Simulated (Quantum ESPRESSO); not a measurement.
# GaN (F-43m): converging a phonon run, part 4 of 4

Which settings are enough for the phonons of GaN (F-43m)?

Quantum ESPRESSO 7.5; DFT LDA, scalar-relativistic, plane waves, PseudoDojo norm-conserving pseudopotentials.

So far. Step 16 (Zone-centre response, k mesh 12×12×12): The highest optical mode without the LO-TO term lies at 553.9 cm⁻¹, +0.0 from the run before. Step 18 (Linear response at Γ, k mesh 14×14×14): The highest optical mode without the LO-TO term lies at 553.9 cm⁻¹, -0.0 from the run before. The relaxed cell has a = 4.453 Å (conventional setting).

### 19. Ground state, k mesh 16×16×16

File scf.in:

```
 &control
    calculation='scf',
    prefix='x',
    outdir='./tmp',
    pseudo_dir='./pseudo',
    tprnfor=.true.,
    tstress=.true.,
 /
 &system
    ibrav=2,
    celldm(1)=8.41462023,
    nat=2,
    ntyp=2,
    ecutwfc=92.0,
    occupations='fixed',
    nbnd=11,
 /
 &electrons
    conv_thr=1.0d-12,
    mixing_beta=0.7,
    electron_maxstep=100,
 /
ATOMIC_SPECIES
 Ga     69.7230  Ga.upf
 N      14.0070  N.upf
ATOMIC_POSITIONS crystal
 Ga     0.000000000   0.000000000   0.000000000
 N      0.750000000   0.750000000   0.750000000
K_POINTS automatic
 16 16 16 0 0 0
```

Run with:

```
$ OMP_NUM_THREADS=1 mpirun -n 4 pw.x -nk 4 -in scf.in > scf.out
```

What it wrote:

```text
[banners, grids, parts of the stress and lines that vanish by symmetry left out]
[banner, memory and clock lines left out]
Program PWSCF v.7.5

[...]
kinetic-energy cutoff     =      92.0000  Ry
     charge density cutoff     =     368.0000  Ry
     scf convergence threshold =      1.0E-12
[...]
Exchange-correlation= SLA  PW   NOGX NOGC
                           (   1   4   0   0   0   0   0)
[...]
24 Sym. Ops. (no inversion) found
[...]
number of k points=   145
[...]
End of self-consistent calculation
[...]
highest occupied, lowest unoccupied level (ev):    10.8171   12.8274
!    total energy              =    -173.54948386 Ry
[...]
convergence has been achieved in  14 iterations
[...]
atom    1 type  1   force =    -0.00000000    0.00000000   -0.00000000
     atom    2 type  2   force =     0.00000000    0.00000000    0.00000000
     Total force =     0.000000     Total SCF correction =     0.000000
[...]
total   stress  (Ry/bohr**3)                   (kbar)     P=        0.32
[...]
XML data file, charge density, pseudopotentials, collected wavefunctions
```

The job ended after 24 s (4 MPI ranks of Arm Neoverse V1, shared host).

### 20. Linear response at Γ, k mesh 16×16×16

It starts from a fresh copy of the ground state of step 19.

File ph.in:

```
phonons
 &inputph
    prefix='x',
    outdir='./tmp',
    fildyn='s.dyn',
    tr2_ph=1.0d-18,
    epsil=.true.,
 /
0.000000000000 0.000000000000 0.000000000000
```

Run with:

```
$ OMP_NUM_THREADS=1 mpirun -n 4 ph.x -nk 4 -in ph.in > ph.out
```

What it wrote:

```text
[banners, grids, parts of the stress and lines that vanish by symmetry left out]
[banner, memory and clock lines left out]
Program PHONON v.7.5

[...]
Exchange-correlation= PW
                           (   1   4   0   0   0   0   0)
[...]
kinetic-energy cut-off    =      92.0000  Ry
     charge density cut-off    =     368.0000  Ry
     convergence threshold     =      1.0E-18
[...]
Exchange-correlation= PW
                           (   1   4   0   0   0   0   0)
[...]
q = (   0.0000000   0.0000000   0.0000000 )
     25 Sym.Ops. (with q -> -q+G )
     G cutoff =  660.0200  (  17933 G-vectors)     FFT grid: ( 40, 40, 40)
     number of k points=   145
[...]
Mode symmetry, T_d (-43m)  point group:
[...]
Dielectric constant
[...]
End of electric fields calculation
          Dielectric constant in cartesian axis
          (       5.753566371       0.000000000       0.000000000 )
[...]
Ey  (       -0.00000        2.64530       -0.00000 )
      Ez  (        0.00000        0.00000        2.64530 )
           atom    2  N     Mean Z*:       -2.64523
      Ex  (       -2.64523       -0.00000       -0.00000 )
      Ey  (       -0.00000       -2.64523       -0.00000 )
      Ez  (       -0.00000       -0.00000       -2.64523 )
          Effective charges Sum: Mean:        0.00007
[...]
Effective charges (d Force / dE) in cartesian axis with asr applied:
           atom    1  Ga    Mean Z*:        2.64526
[...]
atom    2  N     Mean Z*:       -2.64526
[...]
q = (    0.000000000   0.000000000   0.000000000 )
[...]
freq (    1) =       0.084104 [THz] =       2.805401 [cm-1]
     freq (    2) =       0.084104 [THz] =       2.805401 [cm-1]
     freq (    3) =       0.084104 [THz] =       2.805401 [cm-1]
     freq (    4) =      16.606227 [THz] =     553.924110 [cm-1]
     freq (    5) =      16.606227 [THz] =     553.924110 [cm-1]
     freq (    6) =      16.606227 [THz] =     553.924110 [cm-1]
[...]
Mode symmetry, T_d (-43m)  point group:
     freq (   1-   3) =          2.8  [cm-1]   --> T_2  G_15 P_4   I+R
     freq (   4-   6) =        553.9  [cm-1]   --> T_2  G_15 P_4   I+R
```

Elapsed: 8.5 min, on 4 MPI ranks.

The highest optical mode without the LO-TO term lies at 553.9 cm⁻¹, +0.0 from the run before.

### 21. The series together: k divisions

No sum rule. Series, by row:

```
k divisions (longest)  mode 1 (cm⁻¹)  mode 2 (cm⁻¹)  mode 3 (cm⁻¹)  mode 4 (cm⁻¹)  mode 5 (cm⁻¹)  mode 6 (cm⁻¹)  mean ε∞  pressure (GPa)  CPU time (s)
                    4           2.99           2.99           2.99          554.2          554.2          554.2    8.407           -0.03         127.3
                    6           2.59           2.59           2.59            554            554            554    6.305           -0.01         241.5
                    8           2.93           2.93           2.93          553.9          553.9          553.9    5.893            0.02         465.7
                   10           2.36           2.36           2.36          553.9          553.9          553.9    5.792            0.03         681.9
                   12            1.4            1.4            1.4          553.9          553.9          553.9    5.764            0.03          1072
                   14            2.2            2.2            2.2          553.9          553.9          553.9    5.756            0.03          1522
                   16           2.81           2.81           2.81          553.9          553.9          553.9    5.754            0.03          2144
```

Shifts of the modes along the series. The frequency less that of the tightest run, optical mode 1 by k divisions:

```
k divisions  frequency less that of the tightest run, optical mode 1 (cm⁻¹)
       4.00                                                            0.28
       6.00                                                            0.04
       8.00                                                            0.01
      10.00                                                            0.01
      12.00                                                            0.01
      14.00                                                               0
      16.00                                                               0
```

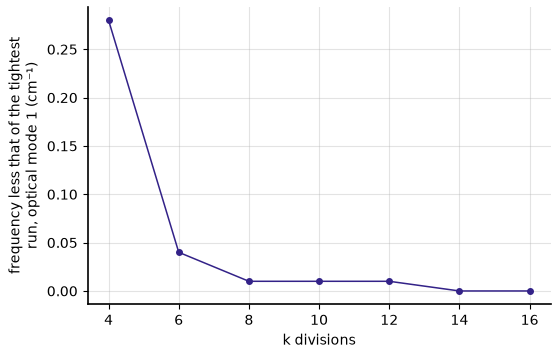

Frequency less that of the tightest run, optical mode 1 against k divisions.

The optical modes lie up to 0.3 cm⁻¹ from the reference run of the series, and 0.00 cm⁻¹ in the run next to it. These are the frequencies of ph.x before the sum rule.

### 22. What came out

| Quantity | Value |
| --- | --- |
| space group after relaxation | F-43m |
| volume per atom | 11.0 Å³ |
| gap on the k-mesh | 2.01 eV |
| highest optical zone-centre mode (no LO-TO term) | 553.9 cm⁻¹ |
| highest mode moved by the LO-TO term | 734.1 cm⁻¹ |
| mean high-frequency dielectric constant | 5.76 |
| largest Born charge in size (third of the trace) | 2.65 e |
| mean static dielectric constant | 10.1 |
| imaginary optical modes at the zone centre (no q mesh in this session) | none |
| shift between the two tightest values of k divisions | 0 cm⁻¹ |

The step to the tightest k divisions moves no mode (acoustic ones at Γ apart) by more than 0.05 cm⁻¹, and from k divisions 4 on these modes hold within 1 cm⁻¹ of the tightest run. Over the series in k divisions the highest listed mode runs from 553.9 to 554.2 cm⁻¹ and the CPU time spans a factor of 17. At the LDA level the optical modes of GaN (F-43m) at the zone centre (no LO-TO term) lie at 554 cm⁻¹. Along the directions run, the highest mode that the macroscopic field moves lies at 734 cm⁻¹. Lattice motion raises the mean dielectric constant from 5.764 to 10.12. The Born charge of Ga is 2.645 e against a formal charge of +3, somewhat under it. The Lyddane-Sachs-Teller relation holds: (ωLO/ωTO)² is 1.76 and ε₀/ε∞ is 1.76. These are harmonic frequencies at zero temperature: anharmonic shifts and linewidths and thermal expansion are left out. The structure comes from a database and need not be the phase that is stable at ambient conditions.

[Host names and launcher messages were left out of these logs when they were recorded.]

[Logs are printed without paths, hosts, clocks, repeated set-up lines and the standing remarks that a program may print on its own settings, such as how far it seeks lower states.]

[Hosts, paths, dates, database ids (printed as entryN), source tags and the programs' standing remarks are cut or masked in the printed files.]
